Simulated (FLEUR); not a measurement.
# Collinear magnetic orders of LiVS2 with FLEUR, part 2 of 3

Wanted: the moments of LiVS2 and the energy of each order that was tried.

FLEUR MaX-R8.1; PBEsol; all-electron FLAPW, Dirac cores, scalar-relativistic bands.

So far, largest spin moment in the muffin-tin sphere (μB): step 2 (order 1, typed as ferro +) 1.45.

## 3. Start 2: antiferro q=(0,1/2,0) +-

Another pattern of signs weighs the neighbour shells otherwise.

This order needs a doubled cell of 8 atoms. The mesh is halved along the doubled vector, so that both cells sample the same points. The k list default-1 (kpts.xml, not shown) is a Γ-centred 8×4×4 mesh.

The input, inp.xml:

```
<?xml version="1.0" encoding="UTF-8" standalone="no"?>
<fleurInput fleurInputVersion="0.39">
   <comment>
      LiVS2
   </comment>
   <calculationSetup>
      <cutoffs Kmax="4.24" Gmax="12.7" GmaxXC="12.7" numbands="0"/>
      <scfLoop itmax="130" minDistance="0.00002" maxIterBroyd="15" imix="Anderson" alpha="0.05" precondParam="0.0" spinf="2.0" sdNocoIR="T"/>
      <coreElectrons ctail="T" frcor="F" kcrel="0" coretail_lmax="0"/>
      <xcFunctional name="PBEs" relativisticCorrections="F"/>
      <magnetism jspins="2"/>
      <soc l_soc="F" theta="0.0" phi="0.0" spav="F"/>
      <expertModes spex="0" secvar="F"/>
      <geometryOptimization l_f="F" forcealpha="1.0" forcemix="BFGS" epsdisp="0.00001" epsforce="0.00001"/>
      <ldaU l_linMix="F" mixParam="0.05" spinf="1.0"/>
   </calculationSetup>
   <cell>
      <bzIntegration valenceElectrons="52.0" mode="hist" fermiSmearingEnergy="0.00293995">
         <kPointListSelection listName="default-1"/>
         <xi:include xmlns:xi="http://www.w3.org/2001/XInclude" href="kpts.xml"> </xi:include>
      </bzIntegration>
      <xi:include xmlns:xi="http://www.w3.org/2001/XInclude" href="sym.xml"> </xi:include>
      <bulkLattice scale="1.0">
         <bravaisMatrix>
            <row-1>    6.3878412189853799     0.0000000000000000     0.0000000000000000</row-1>
            <row-2>   -6.3878412189853799    11.0640655419180014     0.0000000000000000</row-2>
            <row-3>    0.0000000000000000     0.0000000000000000    11.5993279254072590</row-3>
         </bravaisMatrix>
      </bulkLattice>
   </cell>
   <atomSpecies>
      <species name="Lithium (Li)" element="Li" atomicNumber="3">
         <mtSphere radius="2.8" gridPoints="925" logIncrement="0.011"/>
         <atomicCutoffs lmax="10" lnonsphr="8"/>
         <electronConfig flipSpins="F">
            <coreConfig>(1s1/2)</coreConfig>
            <valenceConfig>(2s1/2)</valenceConfig>
            <stateOccupation state="(2s1/2)" spinUp="0.500000" spinDown="0.500000"/>
         </electronConfig>
         <energyParameters s="2" p="2" d="3" f="4"/>
      </species>
      <species name="Vanadium (2.002" element="V" atomicNumber="23">
         <mtSphere radius="2.71" gridPoints="895" logIncrement="0.014"/>
         <atomicCutoffs lmax="10" lnonsphr="8"/>
         <electronConfig flipSpins="F">
            <coreConfig>(1s1/2) (2s1/2) (2p1/2) (2p3/2)</coreConfig>
            <valenceConfig>(3s1/2) (3p1/2) (3p3/2) (4s1/2) (3d3/2) (3d5/2)</valenceConfig>
            <stateOccupation state="(3d3/2)" spinUp="0.701" spinDown="0.499"/>
            <stateOccupation state="(3d5/2)" spinUp="1.8" spinDown="0.0"/>
         </electronConfig>
         <energyParameters s="4" p="4" d="3" f="4"/>
         <lo type="SCLO" l="0" n="3" eDeriv="0"/>
         <lo type="SCLO" l="1" n="3" eDeriv="0"/>
      </species>
      <species name="Vanadium (-2.002" element="V" atomicNumber="23">
         <mtSphere radius="2.71" gridPoints="895" logIncrement="0.014"/>
         <atomicCutoffs lmax="10" lnonsphr="8"/>
         <electronConfig flipSpins="F">
            <coreConfig>(1s1/2) (2s1/2) (2p1/2) (2p3/2)</coreConfig>
            <valenceConfig>(3s1/2) (3p1/2) (3p3/2) (4s1/2) (3d3/2) (3d5/2)</valenceConfig>
            <stateOccupation state="(3d3/2)" spinUp="0.499" spinDown="0.701"/>
            <stateOccupation state="(3d5/2)" spinUp="0.0" spinDown="1.8"/>
         </electronConfig>
         <energyParameters s="4" p="4" d="3" f="4"/>
         <lo type="SCLO" l="0" n="3" eDeriv="0"/>
         <lo type="SCLO" l="1" n="3" eDeriv="0"/>
      </species>
      <species name="Sulfur (S)" element="S" atomicNumber="16">
         <mtSphere radius="1.77" gridPoints="585" logIncrement="0.02"/>
         <atomicCutoffs lmax="6" lnonsphr="4"/>
         <electronConfig flipSpins="F">
            <coreConfig>(1s1/2) (2s1/2) (2p1/2) (2p3/2)</coreConfig>
            <valenceConfig>(3s1/2) (3p1/2) (3p3/2)</valenceConfig>
            <stateOccupation state="(3p1/2)" spinUp="0.666667" spinDown="0.666667"/>
            <stateOccupation state="(3p3/2)" spinUp="1.333333" spinDown="1.333333"/>
         </electronConfig>
         <energyParameters s="3" p="3" d="3" f="4"/>
      </species>
   </atomSpecies>
   <atomGroups>
      <atomGroup species="Lithium (Li)">
         <relPos label="                   1">.0000000000 .0000000000 1.000/2.000</relPos>
         <force calculate="T" relaxXYZ="TTT"/>
      </atomGroup>
      <atomGroup species="Lithium (Li)">
         <relPos label="                   2">.0000000000 1.000/2.000 1.000/2.000</relPos>
         <force calculate="T" relaxXYZ="TTT"/>
      </atomGroup>
      <atomGroup species="Vanadium (2.002">
         <relPos label="                   3">.0000000000 .0000000000 .0000000000</relPos>
         <force calculate="T" relaxXYZ="TTT"/>
      </atomGroup>
      <atomGroup species="Vanadium (-2.002">
         <relPos label="                   4">.0000000000 1.000/2.000 .0000000000</relPos>
         <force calculate="T" relaxXYZ="TTT"/>
      </atomGroup>
      <atomGroup species="Sulfur (S)">
         <relPos label="                   5">1.000/3.000 1.000/3.000 .2350000000</relPos>
         <relPos label="                   8">-1.000/3.000 -1.000/3.000 -.2350000000</relPos>
         <force calculate="T" relaxXYZ="TTT"/>
      </atomGroup>
      <atomGroup species="Sulfur (S)">
         <relPos label="                   6">1.000/3.000 -1.000/6.000 .2350000000</relPos>
         <relPos label="                   7">-1.000/3.000 1.000/6.000 -.2350000000</relPos>
         <force calculate="T" relaxXYZ="TTT"/>
      </atomGroup>
   </atomGroups>
   <output dos="F" band="F" slice="F">
      <bandDOS minEnergy="-.5*Htr" maxEnergy="0.5*Htr" sigma="0.015" storeEVData="T"/>
      <plotting iplot="0" polar="F">
         <plot TwoD="T" vec1="  1.0  0.0  0.0" vec2="  0.0  1.0  0.0" vec3="  0.0  0.0  1.0" zero="  0.0  0.0  0.0" file="plot"/>
      </plotting>
      <moessbauerParams electricFieldGradient="F" isomerShift="F" coreHyperfine="F" valenceHyperfine="F"/>
   </output>
</fleurInput>
```

The input, crystal.txt:

```
LiVS2
&input film=F cartesian=F /
3.38030000000  0.00000000000  0.00000000000
-3.38030000000  5.85485134480  0.00000000000
0.00000000000  0.00000000000  6.13810000000
1.8897261246
1.0 1.0 1.0

8
3 0.00000000000  0.00000000000  0.50000000000
3 0.00000000000  0.50000000000  0.50000000000
23 0.00000000000  0.00000000000  0.00000000000 : 2.002
23 0.00000000000  0.50000000000  0.00000000000 : -2.002
16 0.33333333340  0.33333333340  0.23500000000
16 0.33333333335  0.83333333335  0.23500000000
16 0.66666666665  0.16666666665  0.76500000000
16 0.66666666660  0.66666666660  0.76500000000

&kpt div1=8 div2=4 div3=4 gamma=T /
```

On the command line:

```
> OMP_NUM_THREADS=1 inpgen -f crystal.txt > inpgen.log  # inp.xml is then edited as shown
> OMP_NUM_THREADS=1 mpirun -n 4 fleur_MPI > fleur.log
```

Log:

```text
[banner, memory and clock lines left out]
Welcome to FLEUR        (www.flapw.de)
      MaX-Release 8.1          (www.max-centre.eu)

 ========== k-point set info ==========
 Selected k-point list: default-1
 k-point list type: mesh
 8 x 4 x 4
 Number of k points: 68

 ------------Calculation Setup---------------------------
 Number of PE/node        :            4
 Number of OMP-threads    :            1
 k-points in parallel     :            4
 pe's per k-point         :            1
 No of k-point loops      :           17
 Eigenvalue solver        :       lapack
 Number of basis functions:         1144
 Approximate size of matrices (H+S) per k-point:         0.020 GB
Nuclear radius smaller than smallest radial mesh point for atom type 1 -- skipping its core isomer shift
Nuclear radius smaller than smallest radial mesh point for atom type 2 -- skipping its core isomer shift
 Iteration:     1   Distance:      10.58502547 me/bohr^3
Nuclear radius smaller than smallest radial mesh point for atom type 1 -- skipping its core isomer shift
Nuclear radius smaller than smallest radial mesh point for atom type 2 -- skipping its core isomer shift
 Iteration:     2   Distance:       9.28517130 me/bohr^3
Nuclear radius smaller than smallest radial mesh point for atom type 1 -- skipping its core isomer shift
Nuclear radius smaller than smallest radial mesh point for atom type 2 -- skipping its core isomer shift
 Iteration:     3   Distance:       5.67863885 me/bohr^3
Nuclear radius smaller than smallest radial mesh point for atom type 1 -- skipping its core isomer shift
Nuclear radius smaller than smallest radial mesh point for atom type 2 -- skipping its core isomer shift
 Iteration:     4   Distance:       5.27885526 me/bohr^3
Nuclear radius smaller than smallest radial mesh point for atom type 1 -- skipping its core isomer shift
Nuclear radius smaller than smallest radial mesh point for atom type 2 -- skipping its core isomer shift
 Iteration:     5   Distance:       2.44690881 me/bohr^3
Nuclear radius smaller than smallest radial mesh point for atom type 1 -- skipping its core isomer shift
Nuclear radius smaller than smallest radial mesh point for atom type 2 -- skipping its core isomer shift
 Iteration:     6   Distance:       1.13641139 me/bohr^3
Nuclear radius smaller than smallest radial mesh point for atom type 1 -- skipping its core isomer shift
Nuclear radius smaller than smallest radial mesh point for atom type 2 -- skipping its core isomer shift
 Iteration:     7   Distance:       0.86473142 me/bohr^3
Nuclear radius smaller than smallest radial mesh point for atom type 1 -- skipping its core isomer shift
Nuclear radius smaller than smallest radial mesh point for atom type 2 -- skipping its core isomer shift
 Iteration:     8   Distance:       0.41301850 me/bohr^3
Nuclear radius smaller than smallest radial mesh point for atom type 1 -- skipping its core isomer shift
Nuclear radius smaller than smallest radial mesh point for atom type 2 -- skipping its core isomer shift
 Iteration:     9   Distance:       0.36363871 me/bohr^3
Nuclear radius smaller than smallest radial mesh point for atom type 1 -- skipping its core isomer shift
Nuclear radius smaller than smallest radial mesh point for atom type 2 -- skipping its core isomer shift
 Iteration:    10   Distance:       0.16855681 me/bohr^3
Nuclear radius smaller than smallest radial mesh point for atom type 1 -- skipping its core isomer shift
Nuclear radius smaller than smallest radial mesh point for atom type 2 -- skipping its core isomer shift
 Iteration:    11   Distance:       0.18499284 me/bohr^3
Nuclear radius smaller than smallest radial mesh point for atom type 1 -- skipping its core isomer shift
Nuclear radius smaller than smallest radial mesh point for atom type 2 -- skipping its core isomer shift
 Iteration:    12   Distance:       0.04877647 me/bohr^3
Nuclear radius smaller than smallest radial mesh point for atom type 1 -- skipping its core isomer shift
Nuclear radius smaller than smallest radial mesh point for atom type 2 -- skipping its core isomer shift
 Iteration:    13   Distance:       0.06363953 me/bohr^3
Nuclear radius smaller than smallest radial mesh point for atom type 1 -- skipping its core isomer shift
Nuclear radius smaller than smallest radial mesh point for atom type 2 -- skipping its core isomer shift
 Iteration:    14   Distance:       0.02392672 me/bohr^3
Nuclear radius smaller than smallest radial mesh point for atom type 1 -- skipping its core isomer shift
Nuclear radius smaller than smallest radial mesh point for atom type 2 -- skipping its core isomer shift
 Iteration:    15   Distance:       0.01908382 me/bohr^3
[... lines left out ...]
 Iteration:    16   Distance:       0.01936514 me/bohr^3
[... lines left out ...]
 Iteration:    17   Distance:       0.01936087 me/bohr^3
[... lines left out ...]
 Iteration:    18   Distance:       0.01742141 me/bohr^3
[... lines left out ...]
 Iteration:    19   Distance:       0.00264842 me/bohr^3
[... lines left out ...]
 Iteration:    20   Distance:       0.00101666 me/bohr^3
[... lines left out ...]
 Iteration:    21   Distance:       0.00087508 me/bohr^3
[... lines left out ...]
 Iteration:    22   Distance:       0.00030932 me/bohr^3
Nuclear radius smaller than smallest radial mesh point for atom type 1 -- skipping its core isomer shift
Nuclear radius smaller than smallest radial mesh point for atom type 2 -- skipping its core isomer shift
 Iteration:    23   Distance:       0.00020799 me/bohr^3
Nuclear radius smaller than smallest radial mesh point for atom type 1 -- skipping its core isomer shift
Nuclear radius smaller than smallest radial mesh point for atom type 2 -- skipping its core isomer shift
 Iteration:    24   Distance:       0.00011683 me/bohr^3
Nuclear radius smaller than smallest radial mesh point for atom type 1 -- skipping its core isomer shift
Nuclear radius smaller than smallest radial mesh point for atom type 2 -- skipping its core isomer shift
 Iteration:    25   Distance:       0.00004187 me/bohr^3
Nuclear radius smaller than smallest radial mesh point for atom type 1 -- skipping its core isomer shift
Nuclear radius smaller than smallest radial mesh point for atom type 2 -- skipping its core isomer shift
 Iteration:    26   Distance:       0.00001560 me/bohr^3

 ********************************************************************
 Run finished successfully
 Stop message:
   all done
 ********************************************************************

--- out.xml (last complete iteration) ---
<iteration numberForCurrentRun="   26" overallNumber="   26">
         [... left out ...]
         <bandgap value="0.0000000950" units="eV"/>
         <sumValenceSingleParticleEnergies value="-19.2926896579" units="Htr"/>
         <FermiEnergy value="0.2748023553" units="Htr"/>
         <valenceDensity>
            <mtCharges spin="1">
               <mtCharge atomType="1" total="0.6162478" s="0.1433014" p="0.2953859" d="0.1248784" f="0.0374120"/>
               <mtCharge atomType="2" total="0.6174817" s="0.1454334" p="0.2965549" d="0.1239329" f="0.0365981"/>
               <mtCharge atomType="3" total="7.0186352" s="1.2033069" p="3.3036662" d="2.4356838" f="0.0582183"/>
               <mtCharge atomType="4" total="5.5395085" s="1.1913884" p="3.2844027" d="0.9857826" f="0.0588321"/>
               <mtCharge atomType="5" total="1.5551048" s="0.5634145" p="0.9783790" d="0.0126002" f="0.0006226"/>
               <mtCharge atomType="6" total="1.5521305" s="0.5632283" p="0.9735147" d="0.0145279" f="0.0007559"/>
            </mtCharges>
            <mtCharges spin="2">
               <mtCharge atomType="1" total="0.6174817" s="0.1454334" p="0.2965549" d="0.1239329" f="0.0365981"/>
               <mtCharge atomType="2" total="0.6162478" s="0.1433014" p="0.2953859" d="0.1248784" f="0.0374120"/>
               <mtCharge atomType="3" total="5.5395085" s="1.1913884" p="3.2844027" d="0.9857826" f="0.0588321"/>
               <mtCharge atomType="4" total="7.0186350" s="1.2033069" p="3.3036662" d="2.4356835" f="0.0582183"/>
               <mtCharge atomType="5" total="1.5521305" s="0.5632283" p="0.9735147" d="0.0145279" f="0.0007559"/>
               <mtCharge atomType="6" total="1.5551048" s="0.5634145" p="0.9783790" d="0.0126002" f="0.0006226"/>
            </mtCharges>
            <spinDependentCharge spin="1" total="26.0000001" interstitial="5.9936562" mtSpheres="20.0063440"/>
            <spinDependentCharge spin="2" total="25.9999999" interstitial="5.9936561" mtSpheres="20.0063437"/>
            <totalCharge value="52.0000000000"/>
         </valenceDensity>
         [... left out ...]
         <magneticMomentsInMTSpheres units="muBohr">
            <globalMagMoment atomType="1" vec="0.00000   0.00000  -0.00123"/>
            <localMagMoment atomType="1" vec="0.00000   0.00000  -0.00123"/>
            <globalMagMoment atomType="2" vec="0.00000   0.00000   0.00123"/>
            <localMagMoment atomType="2" vec="0.00000   0.00000   0.00123"/>
            <globalMagMoment atomType="3" vec="0.00000   0.00000   1.47913"/>
            <localMagMoment atomType="3" vec="0.00000   0.00000   1.47913"/>
            <globalMagMoment atomType="4" vec="0.00000   0.00000  -1.47913"/>
            <localMagMoment atomType="4" vec="0.00000   0.00000  -1.47913"/>
            <globalMagMoment atomType="5" vec="0.00000   0.00000   0.00297"/>
            <localMagMoment atomType="5" vec="0.00000   0.00000   0.00297"/>
            <globalMagMoment atomType="6" vec="0.00000   0.00000  -0.00297"/>
            <localMagMoment atomType="6" vec="0.00000   0.00000  -0.00297"/>
         </magneticMomentsInMTSpheres>
         [... left out ...]
         <totalEnergy value="    -3506.1735556220" units="Htr">
            <sumOfEigenvalues value="    -1999.2715040439">
               <coreElectrons value="-1979.9788143860"/>
               <valenceElectrons value="-19.2926896579"/>
            </sumOfEigenvalues>
            <densityCoulombPotentialIntegral value="-5279.6256132432"/>
            <densityEffectivePotentialIntegral value="-5531.2602152514"/>
            <chargeDenXCDenIntegral value="-192.5639743380"/>
            <FockExchangeEnergyValence value="0.0000000000"/>
            <FockExchangeEnergyCore value="0.0000000000"/>
         [... left out ...]
            <tkbTimesEntropy value="0.0040754492"/>
            <freeEnergy value="-3506.1776310712"/>
            <extrapolationTo0K value="-3506.1755933466"/>
         </totalEnergy>
         <densityConvergence units="me/bohr^3">
            <chargeDensity spin="1" distance="0.0000089984"/>
            <chargeDensity spin="2" distance="0.0000104522"/>
            <overallChargeDensity distance="0.0000117048"/>
            <spinDensity distance="0.0000156025"/>
         </densityConvergence>
      </iteration>
```

It took 9.2 min on 4 MPI ranks of Arm Neoverse V2, shared host; peak memory 1 GiB.

Spin moment in the muffin-tin sphere by atom:

```
atom  spin moment in the muffin-tin sphere (μB)
 Li1                                       0.00
 Li2                                       0.00
  V3                                       1.48
  V4                                      -1.48
  S5                                       0.00
  S6                                       0.00
  S7                                       0.00
  S8                                       0.00
```

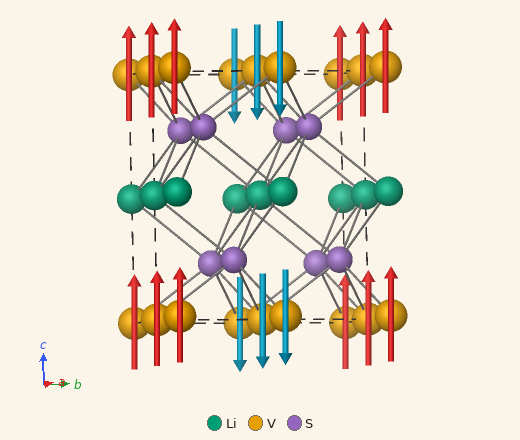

Spin moment in the muffin-tin sphere as arrows, the longest 1.48 μB. Up and down stand for the sign. Arrows give size and sign along the axis of quantisation, drawn up and down the page. The two directions have two colours. Bonds to atoms that aren't drawn are left out. 2×1×1 cells are drawn. Some periodic images of atoms are drawn too.

This step gave:

```
free energy                                                       : -95407.9538 eV
program's band gap on this mesh (in a metal only a level spacing) : 9.50e-8 eV
magnetization                                                     : 0 μB
final state                                                       : antiferromagnetic
```

It lies 104 meV a seeded atom under the first start, and its largest moment is 1.48 μB against 1.45 μB.

(Continued in part 3 of 3.)

[Logs and program files are shortened in this print: banners, set-up blocks, solver, clock and traceback lines can be left out without a mark of their own.]

[Logs are printed without paths, hosts, clocks, repeated set-up lines and the standing remarks that a program may print on its own settings, such as how far it seeks lower states.]

[Hosts, paths, dates, database ids (printed as entryN), source tags and the programs' standing remarks are cut or masked in the printed files.]

[Where a cell is said to come from a database of computed structures, the database is the Materials Project.]
